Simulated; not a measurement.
# La₂Te₄O₁₁: crystal structure

La₂Te₄O₁₁ in the monoclinic space group C2/c, a = 12.708 Å, b = 5.273 Å, c = 16.391 Å and β = 105.7°. The picture shows the structure after relaxing cell and atoms with PBEsol.

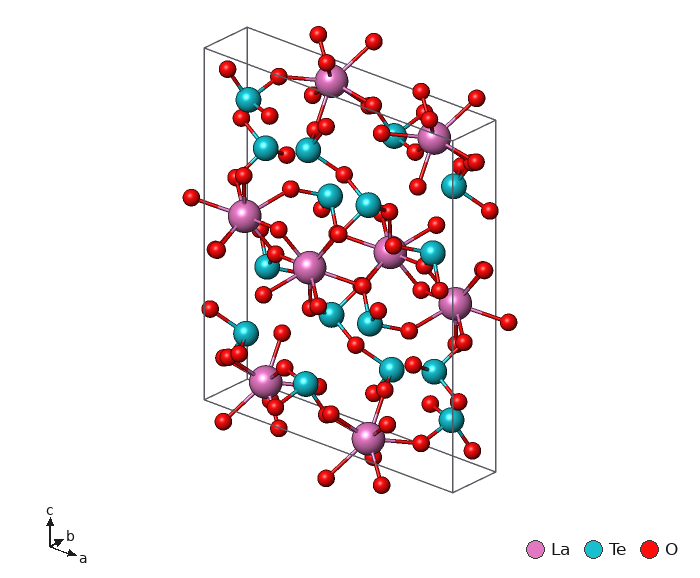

The frame is the conventional cell. Atoms beyond the cell are drawn where they complete the neighbours of those inside.

Around each La lie eight O, 2.39–2.66 Å away. Around each Te lie three O, 1.85–2.02 Å away. The bonds link all atoms into one three-dimensional net.

The conventional cell holds 4 formula units in 1057.7 Å³, which makes a density of 6.06 g/cm³. The run says nothing on whether this crystal structure is the stable one.

Run time: 8.3 min on 4 threads of Arm Neoverse V2, shared host (cell relaxation, PBEsol, La2Te4O11, 34 atoms, k-mesh 6×6×2, cutoff 420 eV).
